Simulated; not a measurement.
# SiAs (quartet): PBE, BLYP, r2SCAN, B97M-V, PBE0, B3LYP over vertical spin and charge gaps, def2-QZVPP

Aim: run SiAs (quartet) with these functionals over vertical spin and charge gaps, and hold them against the top wave-function level at the same points.

The runs use an electronic-structure code, Gaussian basis; def2-QZVPP, all electrons in the functionals.

Plan: PBE, BLYP, r2SCAN, B97M-V, PBE0, B3LYP, at charge 0, quartet; charge 0, doublet; charge 0, sextet; charge 1, triplet; charge 1, quintet.

10 further runs of the same task are left out: 10 set aside as unsound or not needed.

## Step 1: The geometry

The geometry is a PBE0/def2-TZVP stationary point (not a proven minimum). No spin-orbit coupling is included. The filled d shell of As may be among the frozen orbitals whatever the setting's name suggests; the logs give the count.

2 atoms, charge 0, spin multiplicity 4.

Atoms are counted from 1 here; the program's logs count them from 0.

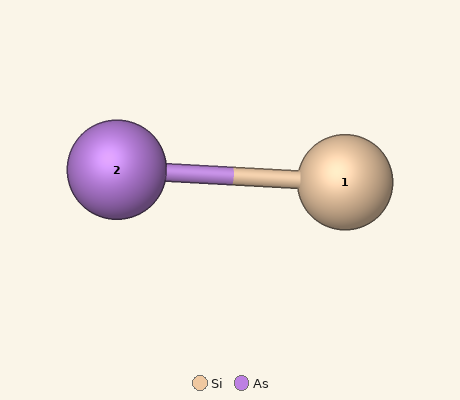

The structure; silicon light orange, arsenic purple; atoms are numbered from 1 in the order of the file.

No dispersion term is added; B97M-V holds VV10 nonlocal correlation. B3LYP takes the VWN-RPA correlation.

The geometry shown and the zero of energy belong to the point charge 0, quartet. The yardstick, RCCSD(T), and other wave-function levels (R restricted, U unrestricted, valence and pair active spaces) come from earlier runs.

## Step 2: PBE, charge 0, quartet

File in.yaml:

```yaml
crystal:
  periodic: [false, false, false]
  atoms:
    - {symbol: Si, position_ang: [0.000000, 0.000000, 0.000000]}
    - {symbol: As, position_ang: [0.000000, 0.000000, 2.453600]}
basis:
  gaussian: {orbitals: "def2-QZVPP.json"}
magnetization: {spin_polarized: true, initial_magnetization: 3}
hamiltonian: {xc: {name: PBE}}
output: {orbitals: {seedname: orbitals}}
```

Command:

```console
> dft run in.yaml --threads 1 --pin off --events-out ev --progress --plain --max-ram 2393MiB
```

Standard output, shortened:

```text
Functional definition: PBE
  name "PBE"
  cite "Perdew, Burke & Ernzerhof, Phys. Rev. Lett. 77, 3865 (1996) doi:10.1103/PhysRevLett.77.3865"
  parent pbe
[...]
840 factors; their error is unknown
[...]
mean field -68704.03205744 eV, -2524.8266088453 hartree, gradient 4.7e-6 eV, S^2 3.759752; 11 other end points of the search recorded, 0 dependent functions left out
reference -68704.03208982 eV, -2524.8266100354 hartree; 25, 22 occupied and 134, 137 virtual orbitals, 840 factors
Total energy: -68704.03208982 eV, -2524.8266100354 hartree
```

Wall time 20 s (1 thread of Arm Neoverse V1, shared host); peak memory 0.32 GiB.

From the report: ⟨S²⟩ of the determinant 3.760 (pure quartet: 3.75).

## Step 3: PBE, charge 0, doublet

Edit in.yaml of step 2 so:

```diff
@@ -7,3 +7,3 @@
   gaussian: {orbitals: "def2-QZVPP.json"}
-magnetization: {spin_polarized: true, initial_magnetization: 3}
+magnetization: {spin_polarized: true, initial_magnetization: 1}
 hamiltonian: {xc: {name: PBE}}
```

The command is unchanged.

Standard output, shortened:

```text
Functional definition: PBE
  name "PBE"
  cite "Perdew, Burke & Ernzerhof, Phys. Rev. Lett. 77, 3865 (1996) doi:10.1103/PhysRevLett.77.3865"
  parent pbe
[...]
840 factors; their error is unknown
[...]
mean field -68705.31690125 eV, -2524.8738259844 hartree, gradient 1.1e-5 eV, S^2 0.764877; 15 other end points of the search recorded, 0 dependent functions left out
reference -68705.31693057 eV, -2524.8738270622 hartree; 24, 23 occupied and 135, 136 virtual orbitals, 840 factors
Total energy: -68705.31693057 eV, -2524.8738270622 hartree
```

It took 28 s on 1 thread of Arm Neoverse V1, shared host; peak memory 0.33 GiB.

From the report: ⟨S²⟩ of the determinant 0.765 (pure doublet: 0.75).

From charge 0, quartet: -124.0 kJ/mol.

## Step 4: PBE, charge 0, sextet

Edit in.yaml of step 3 so:

```diff
@@ -7,3 +7,3 @@
   gaussian: {orbitals: "def2-QZVPP.json"}
-magnetization: {spin_polarized: true, initial_magnetization: 1}
+magnetization: {spin_polarized: true, initial_magnetization: 5}
 hamiltonian: {xc: {name: PBE}}
```

The command is unchanged.

Standard output, shortened:

```text
Functional definition: PBE
  name "PBE"
  cite "Perdew, Burke & Ernzerhof, Phys. Rev. Lett. 77, 3865 (1996) doi:10.1103/PhysRevLett.77.3865"
  parent pbe
[...]
840 factors; their error is unknown
[...]
mean field -68702.57034159 eV, -2524.7728917787 hartree, gradient 4.3e-5 eV, S^2 8.752294; 0 other end points of the search recorded, 0 dependent functions left out
reference -68702.57037570 eV, -2524.7728930324 hartree; 26, 21 occupied and 133, 138 virtual orbitals, 840 factors
Total energy: -68702.57037570 eV, -2524.7728930324 hartree
```

Wall time 3.4 s (1 thread of Arm Neoverse V1, shared host).

From the report: ⟨S²⟩ of the determinant 8.752 (pure sextet: 8.75).

From charge 0, quartet: +141.0 kJ/mol.

## Step 5: PBE, charge 1, triplet

Edit in.yaml of step 4 so:

```diff
@@ -7,3 +7,4 @@
   gaussian: {orbitals: "def2-QZVPP.json"}
-magnetization: {spin_polarized: true, initial_magnetization: 5}
+total_charge: 1
+magnetization: {spin_polarized: true, initial_magnetization: 2}
 hamiltonian: {xc: {name: PBE}}
```

The command is unchanged.

Standard output, shortened:

```text
Functional definition: PBE
  name "PBE"
  cite "Perdew, Burke & Ernzerhof, Phys. Rev. Lett. 77, 3865 (1996) doi:10.1103/PhysRevLett.77.3865"
  parent pbe
[...]
840 factors; their error is unknown
[...]
mean field -68697.14723038 eV, -2524.5735961176 hartree, gradient 8.8e-6 eV, S^2 2.004947; 4 other end points of the search recorded, 0 dependent functions left out
reference -68697.14726852 eV, -2524.5735975191 hartree; 24, 22 occupied and 135, 137 virtual orbitals, 840 factors
Total energy: -68697.14726852 eV, -2524.5735975191 hartree
```

Run time: 11 s. Hardware: 1 thread of Arm Neoverse V1, shared host; peak memory 0.29 GiB.

From the report: ⟨S²⟩ of the determinant 2.005 (pure triplet: 2.00).

From charge 0, quartet: +664.3 kJ/mol.

## Step 6: PBE, charge 1, quintet

Edit in.yaml of step 5 so:

```diff
@@ -8,3 +8,3 @@
 total_charge: 1
-magnetization: {spin_polarized: true, initial_magnetization: 2}
+magnetization: {spin_polarized: true, initial_magnetization: 4}
 hamiltonian: {xc: {name: PBE}}
```

The command is unchanged.

Standard output, shortened:

```text
Functional definition: PBE
  name "PBE"
  cite "Perdew, Burke & Ernzerhof, Phys. Rev. Lett. 77, 3865 (1996) doi:10.1103/PhysRevLett.77.3865"
  parent pbe
[...]
840 factors; their error is unknown
[...]
mean field -68695.49369772 eV, -2524.5128299132 hartree, gradient 3.6e-5 eV, S^2 6.002915; 1 other end points of the search recorded, 0 dependent functions left out
reference -68695.49374001 eV, -2524.5128314673 hartree; 25, 21 occupied and 134, 138 virtual orbitals, 840 factors
Total energy: -68695.49374001 eV, -2524.5128314673 hartree
```

It took 5.5 s on 1 thread of Arm Neoverse V1, shared host; peak memory 0.26 GiB.

From the report: ⟨S²⟩ of the determinant 6.003 (pure quintet: 6.00).

From charge 0, quartet: +823.8 kJ/mol.

## Step 7: BLYP, charge 0, quartet

File in.yaml:

```yaml
crystal:
  periodic: [false, false, false]
  atoms:
    - {symbol: Si, position_ang: [0.000000, 0.000000, 0.000000]}
    - {symbol: As, position_ang: [0.000000, 0.000000, 2.453600]}
basis:
  gaussian: {orbitals: "def2-QZVPP.json"}
magnetization: {spin_polarized: true, initial_magnetization: 3}
hamiltonian: {xc: {name: BLYP}}
```

The command is unchanged.

Standard output, shortened:

```text
Functional definition: BLYP
  name "BLYP"
  cite "Becke, Phys. Rev. A 38, 3098 (1988) doi:10.1103/PhysRevA.38.3098"
  cite "Lee, Yang & Parr, Phys. Rev. B 37, 785 (1988) doi:10.1103/PhysRevB.37.785"
[...]
840 factors; their error is unknown
[...]
mean field -68718.71982583 eV, -2525.3663743780 hartree, gradient 1.1e-5 eV, S^2 3.756703; 11 other end points of the search recorded, 0 dependent functions left out
reference -68718.72006739 eV, -2525.3663832553 hartree; 25, 22 occupied and 134, 137 virtual orbitals, 840 factors
Total energy: -68718.72006739 eV, -2525.3663832553 hartree
```

Wall time 22 s (1 thread of Arm Neoverse V1, shared host); peak memory 0.32 GiB.

From the report: ⟨S²⟩ of the determinant 3.757 (pure quartet: 3.75).

## Step 8: BLYP, charge 0, doublet

Edit in.yaml of step 7 so:

```diff
@@ -7,3 +7,3 @@
   gaussian: {orbitals: "def2-QZVPP.json"}
-magnetization: {spin_polarized: true, initial_magnetization: 3}
+magnetization: {spin_polarized: true, initial_magnetization: 1}
 hamiltonian: {xc: {name: BLYP}}
```

Launched as before.

Standard output, shortened:

```text
Functional definition: BLYP
  name "BLYP"
  cite "Becke, Phys. Rev. A 38, 3098 (1988) doi:10.1103/PhysRevA.38.3098"
  cite "Lee, Yang & Parr, Phys. Rev. B 37, 785 (1988) doi:10.1103/PhysRevB.37.785"
[...]
840 factors; their error is unknown
[...]
mean field -68720.14604839 eV, -2525.4187870905 hartree, gradient 1.8e-5 eV, S^2 0.757103; 14 other end points of the search recorded, 0 dependent functions left out
reference -68720.14628597 eV, -2525.4187958214 hartree; 24, 23 occupied and 135, 136 virtual orbitals, 840 factors
Total energy: -68720.14628597 eV, -2525.4187958214 hartree
```

Run time: 27 s. Hardware: 1 thread of Arm Neoverse V1, shared host; peak memory 0.33 GiB.

From the report: ⟨S²⟩ of the determinant 0.757 (pure doublet: 0.75).

From charge 0, quartet: -137.6 kJ/mol.

## Step 9: BLYP, charge 0, sextet

Edit in.yaml of step 8 so:

```diff
@@ -7,3 +7,3 @@
   gaussian: {orbitals: "def2-QZVPP.json"}
-magnetization: {spin_polarized: true, initial_magnetization: 1}
+magnetization: {spin_polarized: true, initial_magnetization: 5}
 hamiltonian: {xc: {name: BLYP}}
```

Same command.

Standard output, shortened:

```text
Functional definition: BLYP
  name "BLYP"
  cite "Becke, Phys. Rev. A 38, 3098 (1988) doi:10.1103/PhysRevA.38.3098"
  cite "Lee, Yang & Parr, Phys. Rev. B 37, 785 (1988) doi:10.1103/PhysRevB.37.785"
[...]
840 factors; their error is unknown
[...]
mean field -68717.00519978 eV, -2525.3033630330 hartree, gradient 1.3e-5 eV, S^2 8.751628; 0 other end points of the search recorded, 0 dependent functions left out
reference -68717.00544069 eV, -2525.3033718862 hartree; 26, 21 occupied and 133, 138 virtual orbitals, 840 factors
Total energy: -68717.00544069 eV, -2525.3033718862 hartree
```

It took 3.7 s on 1 thread of Arm Neoverse V1, shared host.

From the report: ⟨S²⟩ of the determinant 8.752 (pure sextet: 8.75).

From charge 0, quartet: +165.4 kJ/mol.

## Step 10: BLYP, charge 1, triplet

Edit in.yaml of step 9 so:

```diff
@@ -7,3 +7,4 @@
   gaussian: {orbitals: "def2-QZVPP.json"}
-magnetization: {spin_polarized: true, initial_magnetization: 5}
+total_charge: 1
+magnetization: {spin_polarized: true, initial_magnetization: 2}
 hamiltonian: {xc: {name: BLYP}}
```

Same command.

Standard output, shortened:

```text
Functional definition: BLYP
  name "BLYP"
  cite "Becke, Phys. Rev. A 38, 3098 (1988) doi:10.1103/PhysRevA.38.3098"
  cite "Lee, Yang & Parr, Phys. Rev. B 37, 785 (1988) doi:10.1103/PhysRevB.37.785"
[...]
840 factors; their error is unknown
[...]
mean field -68712.09236574 eV, -2525.1228197118 hartree, gradient 3.1e-5 eV, S^2 2.003140; 4 other end points of the search recorded, 0 dependent functions left out
reference -68712.09262567 eV, -2525.1228292643 hartree; 24, 22 occupied and 135, 137 virtual orbitals, 840 factors
Total energy: -68712.09262567 eV, -2525.1228292643 hartree
```

It took 12 s on 1 thread of Arm Neoverse V1, shared host; peak memory 0.29 GiB.

From the report: ⟨S²⟩ of the determinant 2.003 (pure triplet: 2.00).

From charge 0, quartet: +639.5 kJ/mol.

## Step 11: BLYP, charge 1, quintet

Edit in.yaml of step 10 so:

```diff
@@ -8,3 +8,3 @@
 total_charge: 1
-magnetization: {spin_polarized: true, initial_magnetization: 2}
+magnetization: {spin_polarized: true, initial_magnetization: 4}
 hamiltonian: {xc: {name: BLYP}}
```

Same command.

Standard output, shortened:

```text
Functional definition: BLYP
  name "BLYP"
  cite "Becke, Phys. Rev. A 38, 3098 (1988) doi:10.1103/PhysRevA.38.3098"
  cite "Lee, Yang & Parr, Phys. Rev. B 37, 785 (1988) doi:10.1103/PhysRevB.37.785"
[...]
840 factors; their error is unknown
[...]
mean field -68710.25698950 eV, -2525.0553708793 hartree, gradient 1.6e-5 eV, S^2 6.002156; 1 other end points of the search recorded, 0 dependent functions left out
reference -68710.25725220 eV, -2525.0553805333 hartree; 25, 21 occupied and 134, 138 virtual orbitals, 840 factors
Total energy: -68710.25725220 eV, -2525.0553805333 hartree
```

Wall time 6.5 s (1 thread of Arm Neoverse V1, shared host); peak memory 0.26 GiB.

From the report: ⟨S²⟩ of the determinant 6.002 (pure quintet: 6.00).

From charge 0, quartet: +816.5 kJ/mol.

## Step 12: r2SCAN, charge 0, quartet

File in.yaml:

```yaml
crystal:
  periodic: [false, false, false]
  atoms:
    - {symbol: Si, position_ang: [0.000000, 0.000000, 0.000000]}
    - {symbol: As, position_ang: [0.000000, 0.000000, 2.453600]}
basis:
  gaussian: {orbitals: "def2-QZVPP.json"}
magnetization: {spin_polarized: true, initial_magnetization: 3}
hamiltonian: {xc: {name: r2SCAN}}
```

Same command.

Standard output, shortened:

```text
Functional definition: r2SCAN
  name "r2SCAN"
  cite "Furness, Kaplan, Ning, Perdew & Sun, J. Phys. Chem. Lett. 11, 8208 (2020) doi:10.1021/acs.jpclett.0c02405"
  cite "Furness, Kaplan, Ning, Perdew & Sun, J. Phys. Chem. Lett. 11, 9248 (2020) doi:10.1021/acs.jpclett.0c03077"
  parent r2scan
[...]
840 factors; their error is unknown
[...]
mean field -68715.95712323 eV, -2525.2648469301 hartree, gradient 9.6e-6 eV, S^2 3.769750; 11 other end points of the search recorded, 0 dependent functions left out
reference -68715.95713769 eV, -2525.2648474616 hartree; 25, 22 occupied and 134, 137 virtual orbitals, 840 factors
Total energy: -68715.95713769 eV, -2525.2648474616 hartree
```

Wall time 58 s (1 thread of Arm Neoverse V1, shared host); peak memory 0.4 GiB.

From the report: ⟨S²⟩ of the determinant 3.770 (pure quartet: 3.75).

## Step 13: r2SCAN, charge 0, doublet

Edit in.yaml of step 12 so:

```diff
@@ -7,3 +7,3 @@
   gaussian: {orbitals: "def2-QZVPP.json"}
-magnetization: {spin_polarized: true, initial_magnetization: 3}
+magnetization: {spin_polarized: true, initial_magnetization: 1}
 hamiltonian: {xc: {name: r2SCAN}}
```

The command is unchanged.

Standard output, shortened:

```text
Functional definition: r2SCAN
  name "r2SCAN"
  cite "Furness, Kaplan, Ning, Perdew & Sun, J. Phys. Chem. Lett. 11, 8208 (2020) doi:10.1021/acs.jpclett.0c02405"
  cite "Furness, Kaplan, Ning, Perdew & Sun, J. Phys. Chem. Lett. 11, 9248 (2020) doi:10.1021/acs.jpclett.0c03077"
  parent r2scan
[...]
840 factors; their error is unknown
[...]
mean field -68717.09056369 eV, -2525.3065000986 hartree, gradient 1.7e-5 eV, S^2 0.862466; 15 other end points of the search recorded, 0 dependent functions left out
reference -68717.09057799 eV, -2525.3065006243 hartree; 24, 23 occupied and 135, 136 virtual orbitals, 840 factors
Total energy: -68717.09057799 eV, -2525.3065006243 hartree
```

Run time: 68 s. Hardware: 1 thread of Arm Neoverse V1, shared host; peak memory 0.4 GiB.

From the report: ⟨S²⟩ of the determinant 0.862 (pure doublet: 0.75).

From charge 0, quartet: -109.4 kJ/mol.

## Step 14: r2SCAN, charge 0, sextet

Edit in.yaml of step 13 so:

```diff
@@ -7,3 +7,3 @@
   gaussian: {orbitals: "def2-QZVPP.json"}
-magnetization: {spin_polarized: true, initial_magnetization: 1}
+magnetization: {spin_polarized: true, initial_magnetization: 5}
 hamiltonian: {xc: {name: r2SCAN}}
```

The command is unchanged.

Standard output, shortened:

```text
Functional definition: r2SCAN
  name "r2SCAN"
  cite "Furness, Kaplan, Ning, Perdew & Sun, J. Phys. Chem. Lett. 11, 8208 (2020) doi:10.1021/acs.jpclett.0c02405"
  cite "Furness, Kaplan, Ning, Perdew & Sun, J. Phys. Chem. Lett. 11, 9248 (2020) doi:10.1021/acs.jpclett.0c03077"
  parent r2scan
[...]
840 factors; their error is unknown
[...]
mean field -68714.65033229 eV, -2525.2168232489 hartree, gradient 6.7e-5 eV, S^2 8.755333; 0 other end points of the search recorded, 0 dependent functions left out
reference -68714.65034725 eV, -2525.2168237985 hartree; 26, 21 occupied and 133, 138 virtual orbitals, 840 factors
Total energy: -68714.65034725 eV, -2525.2168237985 hartree
```

It took 11 s on 1 thread of Arm Neoverse V1, shared host.

From the report: ⟨S²⟩ of the determinant 8.755 (pure sextet: 8.75).

From charge 0, quartet: +126.1 kJ/mol.

## Step 15: r2SCAN, charge 1, triplet

Edit in.yaml of step 14 so:

```diff
@@ -7,3 +7,4 @@
   gaussian: {orbitals: "def2-QZVPP.json"}
-magnetization: {spin_polarized: true, initial_magnetization: 5}
+total_charge: 1
+magnetization: {spin_polarized: true, initial_magnetization: 2}
 hamiltonian: {xc: {name: r2SCAN}}
```

The command is unchanged.

Standard output, shortened:

```text
Functional definition: r2SCAN
  name "r2SCAN"
  cite "Furness, Kaplan, Ning, Perdew & Sun, J. Phys. Chem. Lett. 11, 8208 (2020) doi:10.1021/acs.jpclett.0c02405"
  cite "Furness, Kaplan, Ning, Perdew & Sun, J. Phys. Chem. Lett. 11, 9248 (2020) doi:10.1021/acs.jpclett.0c03077"
  parent r2scan
[...]
840 factors; their error is unknown
[...]
mean field -68708.87730474 eV, -2525.0046683995 hartree, gradient 1.1e-5 eV, S^2 2.009001; 6 other end points of the search recorded, 0 dependent functions left out
reference -68708.87732047 eV, -2525.0046689775 hartree; 24, 22 occupied and 135, 137 virtual orbitals, 840 factors
Total energy: -68708.87732047 eV, -2525.0046689775 hartree
```

It took 31 s on 1 thread of Arm Neoverse V1, shared host; peak memory 0.33 GiB.

From the report: ⟨S²⟩ of the determinant 2.009 (pure triplet: 2.00).

From charge 0, quartet: +683.1 kJ/mol.

## Step 16: r2SCAN, charge 1, quintet

Edit in.yaml of step 15 so:

```diff
@@ -8,3 +8,3 @@
 total_charge: 1
-magnetization: {spin_polarized: true, initial_magnetization: 2}
+magnetization: {spin_polarized: true, initial_magnetization: 4}
 hamiltonian: {xc: {name: r2SCAN}}
```

Launched as before.

Standard output, shortened:

```text
Functional definition: r2SCAN
  name "r2SCAN"
  cite "Furness, Kaplan, Ning, Perdew & Sun, J. Phys. Chem. Lett. 11, 8208 (2020) doi:10.1021/acs.jpclett.0c02405"
  cite "Furness, Kaplan, Ning, Perdew & Sun, J. Phys. Chem. Lett. 11, 9248 (2020) doi:10.1021/acs.jpclett.0c03077"
  parent r2scan
[...]
840 factors; their error is unknown
[...]
mean field -68707.37744723 eV, -2524.9495496527 hartree, gradient 5.9e-5 eV, S^2 6.007452; 1 other end points of the search recorded, 0 dependent functions left out
reference -68707.37746416 eV, -2524.9495502746 hartree; 25, 21 occupied and 134, 138 virtual orbitals, 840 factors
Total energy: -68707.37746416 eV, -2524.9495502746 hartree
```

It took 15 s on 1 thread of Arm Neoverse V1, shared host; peak memory 0.3 GiB.

From the report: ⟨S²⟩ of the determinant 6.007 (pure quintet: 6.00).

From charge 0, quartet: +827.8 kJ/mol.

## Step 17: B97M-V, charge 0, quartet

File in.yaml:

```yaml
crystal:
  periodic: [false, false, false]
  atoms:
    - {symbol: Si, position_ang: [0.000000, 0.000000, 0.000000]}
    - {symbol: As, position_ang: [0.000000, 0.000000, 2.453600]}
basis:
  gaussian: {orbitals: "def2-QZVPP.json"}
magnetization: {spin_polarized: true, initial_magnetization: 3}
hamiltonian: {xc: {name: B97M-V}}
```

The command is unchanged.

Standard output, shortened:

```text
Functional definition: B97M-V
  name "B97M-V"
  cite "Mardirossian & Head-Gordon, J. Chem. Phys. 142, 074111 (2015) doi:10.1063/1.4907719"
  cite "Becke, J. Chem. Phys. 107, 8554 (1997) doi:10.1063/1.475007"
  cite "Vydrov & Van Voorhis, J. Chem. Phys. 133, 244103 (2010) doi:10.1063/1.3521275"
  # Of w^i u^j: cxij and so on, Table III.
[...]
  gx(w, u) = cx00 + cx01*u + cx02*u^2 + (cx10 + cx11*u)*w
[...]
  gos(w, u) = cos00 + cos01*u + cos03*u^3 + cos10*w + cos32*w^3*u^2
[...]
      + integral(e_c_pw_mod_opposite_spin*gos(b97_w_opposite, b97_u_opposite)) + vv10(b, c)
840 factors; their error is unknown
[...]
mean field -68703.51184129 eV, -2524.8074912544 hartree, gradient 1.2e-5 eV, S^2 3.761993; 11 other end points of the search recorded, 0 dependent functions left out
reference -68703.51188836 eV, -2524.8074929844 hartree; 25, 22 occupied and 134, 137 virtual orbitals, 840 factors
Total energy: -68703.51188836 eV, -2524.8074929844 hartree
```

Wall time 76 s (1 thread of Arm Neoverse V1, shared host); peak memory 0.43 GiB.

From the report: ⟨S²⟩ of the determinant 3.762 (pure quartet: 3.75).

## Step 18: B97M-V, charge 0, doublet

Edit in.yaml of step 17 so:

```diff
@@ -7,3 +7,3 @@
   gaussian: {orbitals: "def2-QZVPP.json"}
-magnetization: {spin_polarized: true, initial_magnetization: 3}
+magnetization: {spin_polarized: true, initial_magnetization: 1}
 hamiltonian: {xc: {name: B97M-V}}
```

The command is unchanged.

Standard output, shortened:

```text
Functional definition: B97M-V
  name "B97M-V"
  cite "Mardirossian & Head-Gordon, J. Chem. Phys. 142, 074111 (2015) doi:10.1063/1.4907719"
  cite "Becke, J. Chem. Phys. 107, 8554 (1997) doi:10.1063/1.475007"
  cite "Vydrov & Van Voorhis, J. Chem. Phys. 133, 244103 (2010) doi:10.1063/1.3521275"
  # Of w^i u^j: cxij and so on, Table III.
[...]
  gx(w, u) = cx00 + cx01*u + cx02*u^2 + (cx10 + cx11*u)*w
[...]
  gos(w, u) = cos00 + cos01*u + cos03*u^3 + cos10*w + cos32*w^3*u^2
[...]
      + integral(e_c_pw_mod_opposite_spin*gos(b97_w_opposite, b97_u_opposite)) + vv10(b, c)
840 factors; their error is unknown
[...]
mean field -68704.68931088 eV, -2524.8507624638 hartree, gradient 1.3e-5 eV, S^2 0.838526; 12 other end points of the search recorded, 0 dependent functions left out
reference -68704.68935442 eV, -2524.8507640638 hartree; 24, 23 occupied and 135, 136 virtual orbitals, 840 factors
Total energy: -68704.68935442 eV, -2524.8507640638 hartree
```

Wall time 72 s (1 thread of Arm Neoverse V1, shared host); peak memory 0.41 GiB.

From the report: ⟨S²⟩ of the determinant 0.839 (pure doublet: 0.75).

From charge 0, quartet: -113.6 kJ/mol.

(Part 1 of 2 ends here.)
